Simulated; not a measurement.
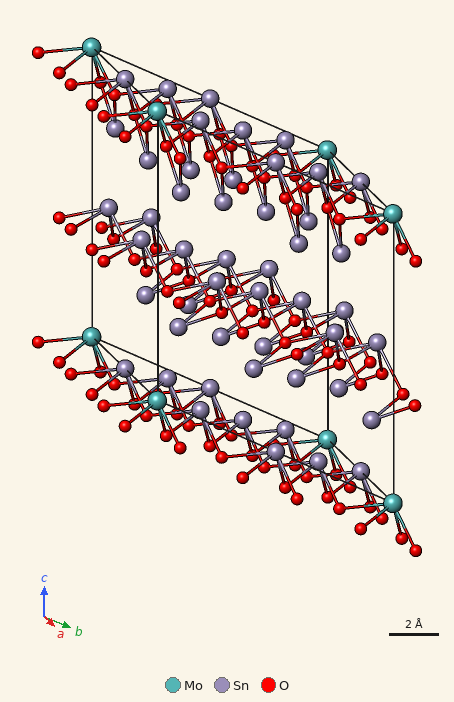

The structure as given in the input (ball-and-stick view of the cell of the calculation, seen slightly off an axis; bonded neighbours outside the cell are drawn too).

**Sn31MoO32: geometry relaxation (part 1 of 4)**

Sn31MoO32 (defect cell, 64 atoms in the cell), computed with DFT PBE, scalar-relativistic, plane waves, PAW, spin-polarised.

The structure derives from an entry of the Crystallography Open Database.

## Input file
```yaml
crystal:
  lattice:
    - [-10.0, 0.0, 0.0]
    - [0.0, -11.44, 0.0]
    - [0.0, 5.72, 11.12]
  atoms:
    - { symbol: Mo, position: [-0.0009662628, -0.0030033975, -0.0017329881], spin: 0.5 }
    - { symbol: Sn, position: [0.0, 0.5, 0.0] }
    - { symbol: Sn, position: [0.75, 0.75, 0.0] }
    - { symbol: Sn, position: [0.75, 0.25, 0.0] }
    - { symbol: Sn, position: [0.5, 0.5, 0.0] }
    - { symbol: Sn, position: [0.5, 0.0, 0.0] }
    - { symbol: Sn, position: [0.25, 0.25, 0.0] }
    - { symbol: Sn, position: [0.25, 0.75, 0.0] }
    - { symbol: Sn, position: [0.0, 0.25, 0.5] }
    - { symbol: Sn, position: [0.0, 0.75, 0.5] }
    - { symbol: Sn, position: [0.75, 0.0, 0.5] }
    - { symbol: Sn, position: [0.75, 0.5, 0.5] }
    - { symbol: Sn, position: [0.5, 0.75, 0.5] }
    - { symbol: Sn, position: [0.5, 0.25, 0.5] }
    - { symbol: Sn, position: [0.25, 0.5, 0.5] }
    - { symbol: Sn, position: [0.25, 0.0, 0.5] }
    - { symbol: Sn, position: [0.75, 0.1565, 0.254] }
    - { symbol: Sn, position: [0.75, 0.6565, 0.254] }
    - { symbol: Sn, position: [0.5, 0.9065, 0.254] }
    - { symbol: Sn, position: [0.5, 0.4065, 0.254] }
    - { symbol: Sn, position: [0.25, 0.6565, 0.254] }
    - { symbol: Sn, position: [0.25, 0.1565, 0.254] }
    - { symbol: Sn, position: [0.0, 0.4065, 0.254] }
    - { symbol: Sn, position: [0.0, 0.9065, 0.254] }
    - { symbol: Sn, position: [0.75, 0.3475, 0.754] }
    - { symbol: Sn, position: [0.75, 0.8475, 0.754] }
    - { symbol: Sn, position: [0.5, 0.0975, 0.754] }
    - { symbol: Sn, position: [0.5, 0.5975, 0.754] }
    - { symbol: Sn, position: [0.25, 0.8475, 0.754] }
    - { symbol: Sn, position: [0.25, 0.3475, 0.754] }
    - { symbol: Sn, position: [0.0, 0.5975, 0.754] }
    - { symbol: Sn, position: [0.0, 0.0975, 0.754] }
    - { symbol: O, position: [0.66, 0.315, 0.38] }
    - { symbol: O, position: [0.66, 0.815, 0.38] }
    - { symbol: O, position: [0.41, 0.065, 0.38] }
    - { symbol: O, position: [0.41, 0.565, 0.38] }
    - { symbol: O, position: [0.16, 0.815, 0.38] }
    - { symbol: O, position: [0.16, 0.315, 0.38] }
    - { symbol: O, position: [0.91, 0.565, 0.38] }
    - { symbol: O, position: [0.91, 0.065, 0.38] }
    - { symbol: O, position: [0.84, 0.315, 0.88] }
    - { symbol: O, position: [0.8394379999, 0.8148455584, 0.8801064778], spin: 0.5 }
    - { symbol: O, position: [0.59, 0.065, 0.88] }
    - { symbol: O, position: [0.59, 0.565, 0.88] }
    - { symbol: O, position: [0.34, 0.815, 0.88] }
    - { symbol: O, position: [0.34, 0.315, 0.88] }
    - { symbol: O, position: [0.09, 0.565, 0.88] }
    - { symbol: O, position: [0.0900118623, 0.0688893448, 0.8800215824], spin: 0.5 }
    - { symbol: O, position: [0.84, 0.315, 0.38] }
    - { symbol: O, position: [0.84, 0.815, 0.38] }
    - { symbol: O, position: [0.59, 0.065, 0.38] }
    - { symbol: O, position: [0.59, 0.565, 0.38] }
    - { symbol: O, position: [0.34, 0.815, 0.38] }
    - { symbol: O, position: [0.34, 0.315, 0.38] }
    - { symbol: O, position: [0.09, 0.565, 0.38] }
    - { symbol: O, position: [0.09, 0.065, 0.38] }
    - { symbol: O, position: [0.66, 0.315, 0.88] }
    - { symbol: O, position: [0.66, 0.815, 0.88] }
    - { symbol: O, position: [0.41, 0.065, 0.88] }
    - { symbol: O, position: [0.41, 0.565, 0.88] }
    - { symbol: O, position: [0.1624087588, 0.8151718355, 0.8814669539], spin: 0.5 }
    - { symbol: O, position: [0.16, 0.315, 0.88] }
    - { symbol: O, position: [0.91, 0.565, 0.88] }
    - { symbol: O, position: [0.9093089697, 0.0598412949, 0.8793857561], spin: 0.5 }
magnetization:
  spin_polarized: true
basis:
  ecutwfc: 420
  fft_grid_basis: typed
kpoints:
  mp_grid: { grid: [1, 1, 1] }
hamiltonian:
  xc: pbe
  pseudopotentials: { kind: paw }
scf:
  occupations: { method: gaussian, width: 0.05 }
output:
  forces: true
  stress: false
  eigenvalues: false
  bader: false
  write_density: false
  volumetric_format: npy
  populations: true
relax:
  adjacent_minimum: "off"
  max_steps: 30
  f_tol: 0.05
```

Run as:
```bash
dft run input.yaml --threads 8 --pin off --max-ram 16384MiB --backend cpu --events-out ev --progress --plain --runs-dir out
```

## What the program printed
```
settings of this run that can trade accuracy for cost: output.eigenvalues: false. Do not mix this run's numbers with those of runs without the same settings; the input reference describes each key
Engine: dft, aarch64-unknown-linux-gnu
Pseudopotentials: kind: paw
Pseudopotential: Mo, paw, valence charge 14, recommended cutoff 420 eV (normal), Mo.paw
Pseudopotential: Sn, paw, valence charge 14, recommended cutoff 420 eV (normal), Sn.paw
Pseudopotential: O, paw, valence charge 6, recommended cutoff 420 eV (normal), O.paw
Functional definition: PBE
  parameter kappa = 0.804
  parameter beta = 0.06672455060314922
  exchange = pbe_x(kappa = kappa, mu = beta*pi^2/3)
  correlation = pbe_c(beta = beta)
Crystal: 64 atoms, lattice volume = 1272.128 Å³
Basis set: ecut = 420 eV, 24819 PW (Γ), exchange–correlation on 144×160×180 points (8 copies of the dense FFT grid, shifted against one another)
Bands: 386, of which v1, the nominal top of the filled ones, is band 320 counted from 1 (319 counted from 0)
Symmetry: 1 space group operations
Space group: P1 (ITA 1), of the structure as read, at distance tolerance 1.1e-4 Å
Magnetic group: BNS 1.1 (UNI 1), of the structure as read, at distance tolerance 1.1e-4 Å
k-points: 1
Non-local potential: Mo, projectors of the file, l = 0: 3, l = 1: 2, l = 2: 2, l = 3: 1
Non-local potential: Sn, projectors of the file, l = 0: 2, l = 1: 2, l = 2: 2, l = 3: 2
Non-local potential: O, projectors of the file, l = 0: 2, l = 1: 2, l = 2: 1
PAW form: soft (Blöchl's): semilocal exchange-correlation on the pseudo side does not see the compensation charge
PAW one-centre angular grid: Mo, 590 points (default); XC on 64 Gauss nodes
PAW one-centre angular grid: Sn, 590 points (default); XC on 64 Gauss nodes
PAW one-centre angular grid: O, 110 points (default); XC on 64 Gauss nodes
Initial density: superposition of atomic densities (chi_scale 0.1, normalization cell, long waves kept (reshape's long-wave potential 0.31 eV rms))
Starting moments: Σ|m| = 2.5 μB on 5 of 64 sites
Initial wavefunctions: pseudopotential atomic-orbital guess
Functional: x = pbe(κ = 0.804, μ = 0.2195149727645171), c = pbe(β = 0.06672455060314922)
SCF iter   1: F=—  HF=-209821.161569 eV  |F-HF|=—  |Δ(HF+E_count)|=         —  Δρ=4.19e-2 (↑4.19e-2 ↓3.86e-2)  dr2=1.44e2  dr2_m=3.36e-1  M=1.211 μB ∫|m|=2.038 μB  β_m=0.30  ethr=3.10e-3  ⟨swp⟩=6.0  Hψ=2939  notcnv=0  defer=2
Mixer restart at iter 1: flushing history
preconditioner: auto → Resta (q_TF=auto, 2.433 Å⁻¹)  ε∞=3.3  [insulator: Δε(μ)=0.067 eV  Ē_g=17.352 eV  σ=0.050 eV  W_gap=0.61  n_scr=306 (ndim 8)  ℏωp=26.2 eV  f_vac=0.000  D(μ)=56.50/eV (n_scr^D=494)  ε∞_Penn≈3.3]
spin=Collinear: Resta preconditioning applied to the charge; magnetization (m = ρ↑ − ρ↓) channel mixes plain (no charge-response kernel on spin).
SCF iter   2: F=—  HF=-209803.458540 eV  |F-HF|=—  |Δ(HF+E_count)|=    1.77e1  Δρ=2.67e-2 (↑2.67e-2 ↓2.64e-2)  dr2=4.44e1  dr2_m=2.84e-1  M=2.000 μB ∫|m|=2.388 μB  β_m=0.29  ethr=3.10e-3  ⟨swp⟩=3.0  Hψ=1537  notcnv=0  defer=103
SCF iter   3: F=—  HF=-209798.522250 eV  |F-HF|=—  |Δ(HF+E_count)|=    4.94e0  Δρ=1.79e-2 (↑1.74e-2 ↓1.79e-2)  dr2=3.14e1  dr2_m=1.97e-1  M=1.537 μB ∫|m|=2.163 μB  β_m=0.30  ethr=3.10e-3  ⟨swp⟩=2.5  Hψ=1039  notcnv=0  defer=114
SCF iter   4: F=—  HF=-209802.362444 eV  |F-HF|=—  |Δ(HF+E_count)|=    3.84e0  Δρ=2.34e-2 (↑2.21e-2 ↓2.34e-2)  dr2=5.36e1  dr2_m=1.39e-1  M=2.035 μB ∫|m|=2.588 μB  β_m=0.24  ethr=3.10e-3  ⟨swp⟩=2.0  Hψ=797  notcnv=0  defer=114
SCF iter   5: F=—  HF=-209800.769286 eV  |F-HF|=—  |Δ(HF+E_count)|=    1.59e0  Δρ=1.29e-2 (↑1.12e-2 ↓1.29e-2)  dr2=1.05e1  dr2_m=1.42e-1  M=1.894 μB ∫|m|=2.363 μB  β_m=0.26  ethr=3.10e-3  ⟨swp⟩=2.0  Hψ=906  notcnv=0  defer=112
SCF iter   6: F=—  HF=-209801.267032 eV  |F-HF|=—  |Δ(HF+E_count)|=   4.98e-1  Δρ=1.02e-2 (↑9.92e-3 ↓1.02e-2)  dr2=7.33e0  dr2_m=9.08e-2  M=1.358 μB ∫|m|=2.236 μB  β_m=0.22  ethr=1.64e-3  ⟨swp⟩=2.0  Hψ=879  notcnv=0  defer=112
SCF iter   7: F=—  HF=-209802.720055 eV  |F-HF|=—  |Δ(HF+E_count)|=         —  Δρ=1.61e-2 (↑1.55e-2 ↓1.61e-2)  dr2=5.89e0  dr2_m=1.92e0  M=3.031 μB ∫|m|=4.614 μB  β_m=1.00  ethr=1.15e-3  ⟨swp⟩=3.0  Hψ=914  notcnv=0  defer=106  κ⁻¹=4.5e-2(r=5)
SCF iter   8: F=—  HF=-209811.622380 eV  |F-HF|=—  |Δ(HF+E_count)|=    8.90e0  Δρ=3.40e-2 (↑3.40e-2 ↓3.26e-2)  dr2=8.95e1  dr2_m=2.18e-1  M=3.009 μB ∫|m|=5.425 μB  β_m=0.22  ethr=7.81e-6  ⟨swp⟩=6.5  Hψ=2834  notcnv=0  defer=106
SCF iter   9: F=—  HF=-209802.585925 eV  |F-HF|=—  |Δ(HF+E_count)|=    9.04e0  Δρ=1.09e-2 (↑1.04e-2 ↓1.09e-2)  dr2=1.00e1  dr2_m=1.87e-1  M=3.876 μB ∫|m|=6.600 μB  β_m=0.22  ethr=7.81e-6  ⟨swp⟩=5.0  Hψ=2751  notcnv=0  defer=106
SCF iter  10: F=—  HF=-209802.548510 eV  |F-HF|=—  |Δ(HF+E_count)|=   3.74e-2  Δρ=1.10e-2 (↑1.10e-2 ↓9.62e-3)  dr2=8.59e0  dr2_m=1.57e-1  M=3.124 μB ∫|m|=6.458 μB  β_m=0.17  ethr=7.81e-6  ⟨swp⟩=3.0  Hψ=1485  notcnv=0  defer=106
SCF iter  11: F=—  HF=-209802.280075 eV  |F-HF|=—  |Δ(HF+E_count)|=   2.68e-1  Δρ=6.83e-3 (↑6.83e-3 ↓4.82e-3)  dr2=1.50e0  dr2_m=1.70e-1  M=3.021 μB ∫|m|=6.963 μB  β_m=0.21  ethr=7.81e-6  ⟨swp⟩=2.0  Hψ=1429  notcnv=0  defer=106
SCF iter  12: F=—  HF=-209802.303465 eV  |F-HF|=—  |Δ(HF+E_count)|=   2.34e-2  Δρ=6.32e-3 (↑5.10e-3 ↓6.32e-3)  dr2=1.32e0  dr2_m=1.70e-1  M=3.826 μB ∫|m|=7.625 μB  β_m=0.25  ethr=7.81e-6  ⟨swp⟩=2.0  Hψ=1356  notcnv=0  defer=110
SCF iter  13: F=—  HF=-209802.375523 eV  |F-HF|=—  |Δ(HF+E_count)|=   7.21e-2  Δρ=6.45e-3 (↑6.02e-3 ↓6.45e-3)  dr2=1.73e0  dr2_m=2.37e-1  M=3.470 μB ∫|m|=8.324 μB  β_m=0.23  ethr=7.81e-6  ⟨swp⟩=2.0  Hψ=1253  notcnv=0  defer=112
SCF iter  14: F=—  HF=-209802.552292 eV  |F-HF|=—  |Δ(HF+E_count)|=   1.77e-1  Δρ=9.15e-3 (↑8.66e-3 ↓9.15e-3)  dr2=5.42e0  dr2_m=1.45e-1  M=4.283 μB ∫|m|=8.274 μB  β_m=0.05  ethr=7.81e-6  ⟨swp⟩=2.0  Hψ=1420  notcnv=0  defer=112  recentre
SCF iter  15: F=—  HF=-209802.403964 eV  |F-HF|=—  |Δ(HF+E_count)|=   1.48e-1  Δρ=5.68e-3 (↑5.68e-3 ↓4.38e-3)  dr2=5.89e-1  dr2_m=2.08e-1  M=3.552 μB ∫|m|=9.009 μB  β_m=0.08  ethr=7.81e-6  ⟨swp⟩=2.0  Hψ=1521  notcnv=0  defer=111
SCF iter  16: F=—  HF=-209802.545662 eV  |F-HF|=—  |Δ(HF+E_count)|=   1.42e-1  Δρ=5.45e-3 (↑5.45e-3 ↓5.45e-3)  dr2=1.05e0  dr2_m=1.92e-1  M=4.478 μB ∫|m|=10.008 μB  β_m=0.13  ethr=7.81e-6  ⟨swp⟩=2.0  Hψ=1431  notcnv=0  defer=112
SCF iter  17: F=—  HF=-209802.562865 eV  |F-HF|=—  |Δ(HF+E_count)|=   1.72e-2  Δρ=3.94e-3 (↑3.61e-3 ↓3.94e-3)  dr2=4.78e-1  dr2_m=1.03e-1  M=4.080 μB ∫|m|=10.849 μB  β_m=0.20  ethr=7.81e-6  ⟨swp⟩=2.0  Hψ=1432  notcnv=0  defer=112
SCF iter  18: F=—  HF=-209802.533833 eV  |F-HF|=—  |Δ(HF+E_count)|=   2.90e-2  Δρ=3.55e-3 (↑3.55e-3 ↓1.64e-3)  dr2=8.31e-2  dr2_m=7.15e-2  M=3.719 μB ∫|m|=10.393 μB  β_m=0.34  ethr=7.81e-6  ⟨swp⟩=2.0  Hψ=1548  notcnv=0  defer=111
SCF iter  19: F=—  HF=-209802.601193 eV  |F-HF|=—  |Δ(HF+E_count)|=         —  Δρ=3.24e-3 (↑2.65e-3 ↓3.24e-3)  dr2=8.42e-2  dr2_m=9.22e-2  M=4.217 μB ∫|m|=11.088 μB  β_m=0.34  ethr=7.81e-6  ⟨swp⟩=2.0  Hψ=1257  notcnv=0  defer=111
SCF iter  20: F=—  HF=-209802.600040 eV  |F-HF|=—  |Δ(HF+E_count)|=   1.15e-3  Δρ=2.86e-3 (↑2.09e-3 ↓2.86e-3)  dr2=6.76e-2  dr2_m=6.43e-2  M=4.265 μB ∫|m|=11.020 μB  β_m=0.37  ethr=7.81e-6  ⟨swp⟩=2.0  Hψ=1010  notcnv=0  defer=111
SCF iter  21: F=—  HF=-209802.594208 eV  |F-HF|=—  |Δ(HF+E_count)|=         —  Δρ=1.69e-3 (↑7.33e-4 ↓1.69e-3)  dr2=5.94e-2  dr2_m=1.03e-2  M=4.385 μB ∫|m|=11.164 μB  β_m=0.67  ethr=7.81e-6  ⟨swp⟩=2.0  Hψ=1391  notcnv=0  defer=111
Mixer restart at iter 21: flushing history
SCF iter  22: F=—  HF=-209802.597082 eV  |F-HF|=—  |Δ(HF+E_count)|=   2.87e-3  Δρ=1.17e-3 (↑1.17e-3 ↓7.14e-4)  dr2=4.55e-2  dr2_m=3.67e-3  M=4.328 μB ∫|m|=11.193 μB  β_m=0.56  ethr=7.81e-6  ⟨swp⟩=2.0  Hψ=1320  notcnv=0  defer=111
SCF iter  23: F=—  HF=-209802.599577 eV  |F-HF|=—  |Δ(HF+E_count)|=   2.49e-3  Δρ=4.67e-4 (↑3.21e-4 ↓4.67e-4)  dr2=3.64e-3  dr2_m=1.27e-3  M=4.346 μB ∫|m|=11.199 μB  β_m=0.60  ethr=7.10e-6  ⟨swp⟩=2.0  Hψ=1125  notcnv=0  defer=111
SCF iter  24: F=—  HF=-209802.599559 eV  |F-HF|=—  |Δ(HF+E_count)|=   1.86e-5  Δρ=2.74e-4 (↑1.81e-4 ↓2.74e-4)  dr2=1.50e-3  dr2_m=3.85e-4  M=4.370 μB ∫|m|=11.219 μB  β_m=0.55  ethr=5.69e-7  ⟨swp⟩=2.0  Hψ=1082  notcnv=0  defer=111
SCF iter  25: F=—  HF=-209802.599588 eV  |F-HF|=—  |Δ(HF+E_count)|=   2.98e-5  Δρ=7.13e-5 (↑7.13e-5 ↓3.67e-5)  dr2=7.21e-5  dr2_m=2.39e-5  M=4.353 μB ∫|m|=11.228 μB  β_m=0.58  ethr=2.34e-7  ⟨swp⟩=2.0  Hψ=1079  notcnv=0  defer=111
SCF iter  26: F=—  HF=-209802.599605 eV  |F-HF|=—  |Δ(HF+E_count)|=   1.62e-5  Δρ=3.58e-5 (↑3.58e-5 ↓2.76e-5)  dr2=2.18e-5  dr2_m=7.21e-6  M=4.353 μB ∫|m|=11.231 μB  β_m=0.69  ethr=1.13e-8  ⟨swp⟩=2.0  Hψ=1068  notcnv=0  defer=111
SCF iter  27: F=—  HF=-209802.599618 eV  |F-HF|=—  |Δ(HF+E_count)|=   1.34e-5  Δρ=7.26e-5 (↑7.26e-5 ↓6.19e-5)  dr2=1.91e-4  dr2_m=2.06e-5  M=4.366 μB ∫|m|=11.232 μB  β_m=0.67  ethr=3.40e-9  ⟨swp⟩=2.0  Hψ=1402  notcnv=0  defer=111
SCF iter  28: F=-209802.599572 eV  HF=-209802.599613 eV  |F-HF|=4.09e-5  |Δ(HF+E_count)|=   4.71e-6  Δρ=3.55e-5 (↑3.30e-5 ↓3.55e-5)  dr2=4.68e-5  dr2_m=5.67e-6  M=4.360 μB ∫|m|=11.233 μB  ethr=3.40e-9  ⟨swp⟩=2.0  Hψ=1706  notcnv=0
SCF 1 converged in 28 iterations: F = -209802.599572 eV  dr2 = 4.68e-5
  greatest PAW one-centre occupation: 0.999 electrons in one spin orbital (limit 2), on the Mo atom at site 0 (counted from 0), in its partial waves of l = 0
relax step   1: F+E_penalty+E_count = -209802.59957235 eV  Δ(F+E_penalty+E_count) = +0.000e0 eV  max|allowed force component| = 8.748e0 eV/Å  Δτ_max = 0.0000 Å  (28 SCF iters, dr2 threshold 6.25e-5 eV, accepted)
Initial density: handed on by an earlier stage of this run
Starting moments: Σ|m| = 2.5 μB on 5 of 64 sites; this step starts from the density that it was given
Initial wavefunctions: those handed on with the density
iter 1 solved again at ethr=9.75e-4 eV; its pass at ethr=3.10e-3 eV (dr2=6.24e0 eV) is discarded
```

Cost: the run behind this (64 atoms in its input) needed 12 min of wall time on 8 threads of Arm Neoverse N1, with a peak memory of 2.8 GiB. The host was shared with other jobs. The program was a development build.
